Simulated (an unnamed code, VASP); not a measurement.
## Cross-check of ZnO (zincite) between VASP and the unnamed code

Wanted: the spread between two codes on one cell, functional and k mesh.

Main program and level: unnamed code; plane waves, with VASP 6.6.1 beside it; single point at PBEsol and single point at LDA.

## (1) Starting point

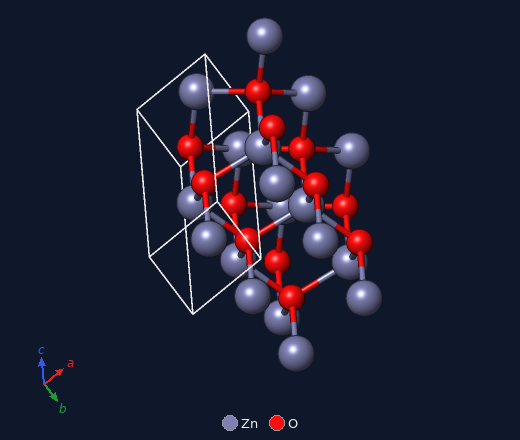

The cell as given, from a free direction (zinc blue, oxygen red). 2×3×1 cells are drawn. Some periodic images of atoms are drawn too.

## (2) VASP: single point, PBEsol

A single point gives forces, pressure and levels at one fixed geometry, so differences don't come from the geometry; what else differs is listed under the comparison.

Lines of VASP's logs that name or quote its potential files are left out.

INCAR reads:

```
SYSTEM = ZnO
PREC = Accurate
ENCUT = 520
EDIFF = 1E-05
NELM = 100
ISMEAR = 0
SIGMA = 0.05
LREAL = .FALSE.
ALGO = Normal
GGA = PS
NBANDS = 24
LORBIT = 11
LWAVE = .FALSE.
LCHARG = .FALSE.
KPAR = 8
```

POSCAR reads:

```
ZnO
1.0
    3.2493080000      0.0000000000      0.0000000000
   -1.6246540000      2.8139832727      0.0000000000
    0.0000000000      0.0000000000      5.2057090000
Zn O
2 2
Direct
    0.6666666667      0.3333333333      0.0000000000
    0.3333333333      0.6666666667      0.5000000000
    0.3333333333      0.6666666667      0.8790100000
    0.6666666667      0.3333333333      0.3790100000
```

KPOINTS reads:

```
Automatic mesh
0
Gamma
9 9 4
0 0 0
```

PAW data sets: Zn and O (PBE family, release 64).

Launch:

```
$ mpirun -np 8 vasp_std
```

Numbers of over 12 decimals in the logs are rounded to 6 here.

Log:

```text
[banner, memory and clock lines left out]
running    8 mpi-ranks, on    1 nodes
 distrk:  each k-point on    1 cores,    8 groups
 distr:  one band on    1 cores,    1 groups

 POSCAR found type information on POSCAR ZnO
 POSCAR found :  2 types and       4 ions
|                                                                             |
|           W    W    AA    RRRRR   N    N  II  N    N   GGGG   !!!           |
|           W    W   A  A   R    R  NN   N  II  NN   N  G    G  !!!           |
|           W    W  A    A  R    R  N N  N  II  N N  N  G       !!!           |
|           W WW W  AAAAAA  RRRRR   N  N N  II  N  N N  G  GGG   !            |
|           WW  WW  A    A  R   R   N   NN  II  N   NN  G    G                |
|           W    W  A    A  R    R  N    N  II  N    N   GGGG   !!!           |
|                                                                             |
|     For optimal performance we recommend to set                             |
|       NCORE = 2 up to number-of-cores-per-socket                            |
|     NCORE specifies how many cores store one orbital (NPAR=cpu/NCORE).      |
|     This setting can greatly improve the performance of VASP for DFT.       |
|     The default, NCORE=1 might be grossly inefficient on modern             |
|     multi-core architectures or massively parallel machines. Do your        |
|     Unfortunately you need to use the default for GW and RPA                |
|     calculations (for HF NCORE is supported but not extensively tested      |
|     yet).                                                                   |
|                                                                             |

|                                                                             |
|               ----> ADVICE to this user running VASP <----                  |
|                                                                             |
|     You enforced a specific xc type in the INCAR file but a different       |
|     [... a line on the potential file left out ...]
|     I HOPE YOU KNOW WHAT YOU ARE DOING!                                     |
|                                                                             |

 LDA part: xc-table for (Slater+PW92), standard interpolation
 POSCAR, INCAR and KPOINTS ok, starting setup
 FFT: planning ... GRIDC
 FFT: planning ... GRID_SOFT
 FFT: planning ... GRID
 WAVECAR not read
 entering main loop
       N       E                     dE             d eps       ncg     rms          rms(c)
DAV:   1     0.287189330189E+03    0.28719E+03   -0.18569E+04  1728   0.219E+03
DAV:   2     0.604934301713E+01   -0.28114E+03   -0.26604E+03  1904   0.425E+02
DAV:   3    -0.217629755104E+02   -0.27812E+02   -0.27606E+02  1952   0.141E+02
DAV:   4    -0.222069698424E+02   -0.44399E+00   -0.44370E+00  2016   0.189E+01
DAV:   5    -0.222096926873E+02   -0.27228E-02   -0.27228E-02  1952   0.139E+00    0.140E+01
DAV:   6    -0.193076608663E+02    0.29020E+01   -0.77660E+00  3016   0.654E+01    0.905E+00
DAV:   7    -0.194506005556E+02   -0.14294E+00   -0.23748E+00  1816   0.169E+01    0.536E+00
DAV:   8    -0.194536621414E+02   -0.30616E-02   -0.59143E-01  2440   0.744E+00    0.162E+00
DAV:   9    -0.194042371585E+02    0.49425E-01   -0.11131E-01  2632   0.640E+00    0.358E-01
DAV:  10    -0.194062651360E+02   -0.20280E-02   -0.41682E-02  1760   0.145E+00    0.121E-01
DAV:  11    -0.194062344634E+02    0.30673E-04   -0.94993E-04  2232   0.355E-01    0.283E-02
DAV:  12    -0.194062631442E+02   -0.28681E-04   -0.53483E-05  2144   0.129E-01    0.231E-02
DAV:  13    -0.194062591814E+02    0.39629E-05   -0.11393E-05  1288   0.833E-02
   1 F= -.19406259E+02 E0= -.19406259E+02  d E =-.120314E-11
```

OUTCAR, selected parts (step 2):

```text
ion  position               nearest neighbor table
   1  0.667  0.333  0.000-   4 1.97   3 1.98   3 1.98   3 1.98
   2  0.333  0.667  0.500-   3 1.97   4 1.98   4 1.98   4 1.98
   3  0.333  0.667  0.879-   2 1.97   1 1.98   1 1.98   1 1.98
   4  0.667  0.333  0.379-   1 1.97   2 1.98   2 1.98   2 1.98

  LATTYP: Found a hexagonal cell.
 ALAT       =     3.2493080000
 C/A-ratio  =     1.6020977390

 Subroutine GETGRP returns: Found 12 space group operations
 (whereof  6 operations were pure point group operations)

The static configuration has the point symmetry C_3v.
 The point group associated with its full space group is C_6v.

 Found     36 irreducible k-points:

   k-points           NKPTS =     36   k-points in BZ     NKDIM =     36   number of bands    NBANDS=     24

   dimension x,y,z NGX =    24 NGY =   24 NGZ =   40
   dimension x,y,z NGXF=    48 NGYF=   48 NGZF=   80

   ENCUT  =  520.0 eV  38.22 Ry    6.18 a.u.   6.04  6.04  9.68*2*pi/ulx,y,z

   NELECT =      36.0000    total number of electrons

 k-points in reciprocal lattice and weights: Automatic mesh
   0.00000000  0.00000000  0.00000000       0.003
   0.11111111  0.00000000  0.00000000       0.019
   0.22222222  0.00000000  0.00000000       0.019
   0.33333333  0.00000000  0.00000000       0.019
   0.44444444  0.00000000  0.00000000       0.019
   0.11111111  0.11111111  0.00000000       0.019
   0.22222222  0.11111111  0.00000000       0.037
   0.33333333  0.11111111  0.00000000       0.037
   0.44444444  0.11111111  0.00000000       0.019
[...]
0.33333333  0.22222222  0.50000000       0.037
   0.33333333  0.33333333  0.50000000       0.006

 average (electrostatic) potential at core
       1 -35.6510       2 -35.6510       3 -73.1888       4 -73.1888

 E-fermi :   1.2640

 k-point     1 :       0.0000    0.0000    0.0000
  band No.  band energies     occupation
    ...
     14       0.2280      2.00000
     15       0.2280      2.00000
     16       0.9750      2.00000
     17       1.0472      2.00000
     18       1.0472      2.00000
     19       1.7312      0.00000
     20       6.1456      0.00000
     21       9.1876      0.00000
     22      13.7636      0.00000
     23      13.7636      0.00000
    ...

 k-point     2 :       0.1111    0.0000    0.0000
  band No.  band energies     occupation
    ...
     14      -0.2198      2.00000
     15       0.0623      2.00000
     16       0.3310      2.00000
     17       0.8910      2.00000
     18       0.9598      2.00000
     19       2.6149      0.00000
     20       6.6546      0.00000
     21       9.1749      0.00000
     22      12.5735      0.00000
     23      13.8858      0.00000
    ...

 k-point     3 :       0.2222    0.0000    0.0000
  band No.  band energies     occupation
    ...
     14      -1.2159      2.00000
     15      -0.4808      2.00000
     16      -0.3562      2.00000
     17       0.6327      2.00000
     18       0.7262      2.00000
     19       3.8868      0.00000
     20       7.7280      0.00000
     21       9.1110      0.00000
     22      10.8813      0.00000
     23      12.8219      0.00000
    ...

  Total       -0.4051305     -0.4051305      0.1097526      0.0000000      0.0000000      0.0000000
  in kB      -13.6368247    -13.6368247      3.6943097      0.0000000      0.0000000      0.0000000
  external PRESSURE =      -7.8597799 kB  Pullay stress =       0.0000000 kB

  energy-cutoff  :      520.00
  volume of cell :       47.60
      direct lattice vectors                 reciprocal lattice vectors
     3.249308000  0.000000000  0.000000000     0.307757836  0.177684070  0.000000000
    -1.624654000  2.813983273  0.000000000     0.000000000  0.355368139  0.000000000
     0.000000000  0.000000000  5.205709000     0.000000000  0.000000000  0.192096792

 POSITION                                       TOTAL-FORCE (eV/Angst)
 -----------------------------------------------------------------------------------
      1.62465      0.93799      0.00000        -0.000000     -0.000000     -0.066314
     -0.00000      1.87599      2.60285         0.000000      0.000000     -0.066314
     -0.00000      1.87599      4.57587         0.000000     -0.000000      0.066314
      1.62465      0.93799      1.97302         0.000000      0.000000      0.066314
 -----------------------------------------------------------------------------------
    total drift:                               -0.000000     -0.000000     -0.000170

  FREE ENERGIE OF THE ION-ELECTRON SYSTEM (eV)
  ---------------------------------------------------
  free  energy   TOTEN  =       -19.4062591814 eV

  energy  without entropy=      -19.4062591814  energy(sigma->0) =      -19.40625918

 total charge
# of ion       s       p       d       tot
------------------------------------------
    1        0.463   0.495   9.903  10.860
    2        0.463   0.495   9.903  10.860
    3        1.544   3.437   0.000   4.981
    4        1.544   3.437   0.000   4.981
--------------------------------------------------
tot          4.014   7.863  19.806  31.683

[... 3 further parts left out ...]
```

The run ends at a pressure of -0.79 GPa, with forces up to 0.066 eV/Å.

## (3) the unnamed code: single point, PBEsol

The unnamed code runs on its default PAW (the set named soft_2) files.

The same cell, functional, mesh and smearing now go to the unnamed code, which takes its cutoff from its data sets.

input.yaml reads:

```yaml
crystal:
  lattice:
    - [3.249308, 0.0, 0.0]
    - [-1.624654, 2.8139832727, 0.0]
    - [0.0, 0.0, 5.205709]
  atoms:
    - { symbol: Zn, position: [0.6666666667, 0.3333333333, 0.0] }
    - { symbol: Zn, position: [0.3333333333, 0.6666666667, 0.5] }
    - { symbol: O, position: [0.3333333333, 0.6666666667, 0.87901] }
    - { symbol: O, position: [0.6666666667, 0.3333333333, 0.37901] }
hamiltonian:
  xc: pbesol
  pseudopotentials: { kind: paw }
kpoints:
  mp_grid: { grid: [9, 9, 4] }
scf:
  occupations: { method: gaussian, width: 0.05 }
  n_extra_bands: 5
output:
  forces: true
  stress: true
  eigenvalues: true
```

Launch:

```
$ dft run input.yaml --threads 2 --pin off --max-ram 4608MiB --backend cpu --events-out ev --progress --plain --runs-dir out
```

Log:

```text
scf.n_extra_bands = 5 over 18 filled bands (N_el = 36.0): the run solves 23 bands
Engine: dft, aarch64-unknown-linux-gnu
Pseudopotentials: kind: paw
Pseudopotential: Zn, paw, valence charge 12, recommended cutoff 420 eV (normal), Zn.paw
Pseudopotential: O, paw, valence charge 6, recommended cutoff 420 eV (normal), O.paw
Functional definition: PBEsol
  exchange = pbesol_x
  correlation = pbesol_c
Crystal: 4 atoms, lattice volume = 47.598 Å³
Basis set: ecut = 420 eV, 941 PW (Γ), exchange–correlation on 48×48×72 points (8 copies of the dense FFT grid, shifted against one another)
Bands: 23, of which v1, the nominal top of the filled ones, is band 18 counted from 1 (17 counted from 0)
Symmetry: 12 space group operations
Space group: P63mc (ITA 186), of the structure as read, at distance tolerance 3.6e-5 Å
k-points: 36 of 324 (time reversal used)
Non-local potential: Zn, projectors of the file, l = 0: 2, l = 1: 2, l = 2: 3, l = 3: 1
Non-local potential: O, projectors of the file, l = 0: 2, l = 1: 2, l = 2: 1
PAW form: soft (Blöchl's): semilocal exchange-correlation on the pseudo side does not see the compensation charge
PAW frozen core: Zn, regenerated for the run's functional, and the local potential with it (the file was generated under x = pbe(κ = 0.804, μ = 0.219515), c = pbe(β = 0.066725))
PAW frozen core: O, regenerated for the run's functional, and the local potential with it (the file was generated under x = pbe(κ = 0.804, μ = 0.219515), c = pbe(β = 0.066725))
PAW one-centre angular grid: Zn, 590 points (default); XC on 64 Gauss nodes
PAW one-centre angular grid: O, 110 points (default); XC on 64 Gauss nodes
Initial density: superposition of atomic densities (neutral atoms: chi_scale 0, normalization atom), corrected by the library's trained network
Initial wavefunctions: pseudopotential atomic-orbital guess
Functional: x = pbesol(κ = 0.804, μ = 0.123457), c = pbesol(β = 0.046)
SCF iter   1: F=—  HF=-7684.279102 eV  |F-HF|=—  |Δ(HF+E_count)|=         —  Δρ=1.58e-2  dr2=9.55e-2  ethr=1.77e-3  ⟨swp⟩=6.3  Hψ=3785  notcnv=0
preconditioner: auto → Resta (q_TF=auto, 2.604 Å⁻¹)  ε∞=6.9  [insulator: Δε(μ)=0.559 eV  Ē_g=13.282 eV  σ=0.050 eV  W_gap=1.00  n_scr=22 (ndim 8)  ℏωp=32.3 eV  f_vac=0.035  D(μ)=0.00/eV (n_scr^D=0)  ε∞_Penn≈6.9]
SCF iter   2: F=—  HF=-7684.254073 eV  |F-HF|=—  |Δ(HF+E_count)|=   2.50e-2  Δρ=2.14e-3  dr2=9.92e-4  ethr=2.65e-4  ⟨swp⟩=3.0  Hψ=1902  notcnv=0  defer=35
SCF iter   3: F=—  HF=-7684.254067 eV  |F-HF|=—  |Δ(HF+E_count)|=   6.19e-6  Δρ=1.14e-3  dr2=4.69e-4  ethr=2.76e-6  ⟨swp⟩=1.1  Hψ=815  notcnv=0  defer=36
SCF iter   4: F=—  HF=-7684.254074 eV  |F-HF|=—  |Δ(HF+E_count)|=   7.05e-6  Δρ=4.75e-4  dr2=9.63e-5  ethr=1.30e-6  ⟨swp⟩=1.0  Hψ=792  notcnv=0  defer=36
SCF iter   5: F=—  HF=-7684.254083 eV  |F-HF|=—  |Δ(HF+E_count)|=   9.10e-6  Δρ=2.32e-4  dr2=1.56e-5  ethr=2.67e-7  ⟨swp⟩=2.9  Hψ=1492  notcnv=0  defer=36
SCF iter   6: F=—  HF=-7684.254079 eV  |F-HF|=—  |Δ(HF+E_count)|=   4.24e-6  Δρ=2.49e-5  dr2=2.58e-7  ethr=4.34e-8  ⟨swp⟩=2.0  Hψ=1368  notcnv=0  defer=36
SCF iter   7: F=-7684.254079 eV  HF=-7684.254079 eV  |F-HF|=5.64e-8  |Δ(HF+E_count)|=   3.72e-7  Δρ=9.13e-6  dr2=3.79e-8  ethr=2.78e-10  ⟨swp⟩=7.7  Hψ=3829  notcnv=0
SCF 1 converged in 7 iterations: F = -7684.254079 eV  dr2 = 3.79e-8
  greatest PAW one-centre occupation: 0.987 electrons in one spin orbital (limit 2), on the Zn atom at site 1 (counted from 0), in its partial waves of l = 2
SCF converged after 7 iterations
Free energy (F): -7684.254079 eV
Harris-Foulkes:  -7684.254079 eV  (|F-HF|=5.64e-8)
Internal energy: -7684.254079 eV  (E = F + TS)
E sigma→0 (E₀):  -7684.254079 eV
Fermi energy:    7.412939 eV
--- Per-component energies (eV) ---
  E_band       = 59.535408
  E_kinetic    = 610.216412
  E_local      = -4002.094358  (includes V_loc(G=0)·N_el)
  E_nonlocal   = 1338.077110
  E_hartree    = 1639.925380
  E_xc         = -414.821822
  E_vxc        = -289.279602  (∫ρ·V_xc dr)
  E_paw        = -3894.631577  (= ΣΔE_a)
  E_vpaw       = -877.246771  (= ΣTr[D̂ρ^β])
  E_aug_tail   = 0.004235  (compensation charges beyond the density's cutoff)
  E_ewald      = -2962.594745
  E_core_change = 1.665286  (= ΣΔE_core)
  E_smearing   = -0.000000  (= −TS)
  E_closure    = 0.000000  (closes the sum)
  Σ components = -7684.254079   (vs F -7684.254079, Δ=0.00e0)
--- Forces (eV/Å), atoms counted from 1 ---
  atom   1  Zn    -0.00000000     0.00000000    -0.06203064
  atom   2  Zn    -0.00000000    -0.00000000    -0.06203064
  atom   3  O      0.00000000     0.00000000     0.06203318
  atom   4  O      0.00000000    -0.00000000     0.06203318
  max |Σ_I F_I| component: 5.08e-6 eV/Å
--- Stress (GPa, compression-positive) ---
       -2.002243       0.000000      -0.000000
        0.000000      -2.002243      -0.000000
       -0.000000      -0.000000      -0.349607
  P = ⅓ Tr σ = -1.4514 GPa (-14.514 kbar)
--- Band table (eV; the first three rows and the last of 36) ---
  k-point 0: bands = [... 14 lower, 6.2443, 6.9879, 7.0617, 7.0617, 7.7617, 12.1841, 15.2067, 19.8127, ... 1 higher]
  k-point 1: bands = [... 14 lower, 6.3662, 6.3662, 6.9442, 6.9442, 8.9213, 11.6826, 15.6689, 19.2985, ... 1 higher]
  k-point 2: bands = [... 14 lower, 6.6575, 6.6575, 6.6575, 6.6575, 10.4441, 10.4441, 17.0569, 17.0569, ... 1 higher]
  k-point 35: bands = [... 14 lower, 4.3547, 4.3547, 5.8261, 5.8261, 14.9283, 14.9283, 14.9907, 14.9907, ... 1 higher]
```

Wall time 2.2 s (2 threads of Arm Neoverse V1, shared host); peak memory 0.34 GiB.

The column dr2 measures how far the density is from self-consistency, as an energy; F and HF (Harris–Foulkes) agree once it is small.

The run ends at a pressure of -1.45 GPa, with forces up to 0.062 eV/Å.

## (4) Differences

Known differences besides the PAW data sets themselves: the cutoff is 420 eV in the unnamed code and 520 eV in VASP; the unnamed code makes its cores anew for this functional, VASP keeps those of its PBE data sets; VASP leaves aspherical gradient terms in its spheres out (LASPH is not set), the unnamed code keeps them. Total energies have different zeros and are not compared.

The two programs side by side:

```
              quantity  unnamed  VASP  difference
        pressure (GPa)   -1.45  -0.79       -0.67
gap on the k mesh (eV)   0.700  0.684      +0.016
```

Forces (eV/Å; atoms numbered as in POSCAR):

```csv
atom,"unnamed code x, y, z","VASP x, y, z"
Zn1,"0.000, 0.000, -0.062","0.000, 0.000, -0.066"
Zn2,"0.000, 0.000, -0.062","0.000, 0.000, -0.066"
O3,"0.000, 0.000, 0.062","0.000, 0.000, 0.066"
O4,"0.000, 0.000, 0.062","0.000, 0.000, 0.066"
```

The forces differ by 2.5 meV/Å r.m.s., which is 6.5 % of the r.m.s. force of 0.04 eV/Å (both taken over all components). The unnamed code's pressure holds a Pulay correction of 0.76 GPa; VASP's holds none.

## (5) What moves the difference

An all-electron run, which needs no data sets, serves as referee.

```csv
run,r.m.s. force difference (meV/Å)
as above,2.5
The unnamed code's all-electron LAPW method,2.6
```

The further unnamed-code run took 36 s on 2 threads of Arm Neoverse V1, shared host.

(Part 1 of 2 ends here.)

[Lines on the potential files, build, host, timing and source positions are cut from VASP's logs without a mark.]

[Logs are printed without paths, hosts, clocks, repeated set-up lines and the standing remarks that a program may print on its own settings, such as how far it seeks lower states.]

[Hosts, paths, dates, database ids (printed as entryN), source tags and the programs' standing remarks are cut or masked in the printed files.]
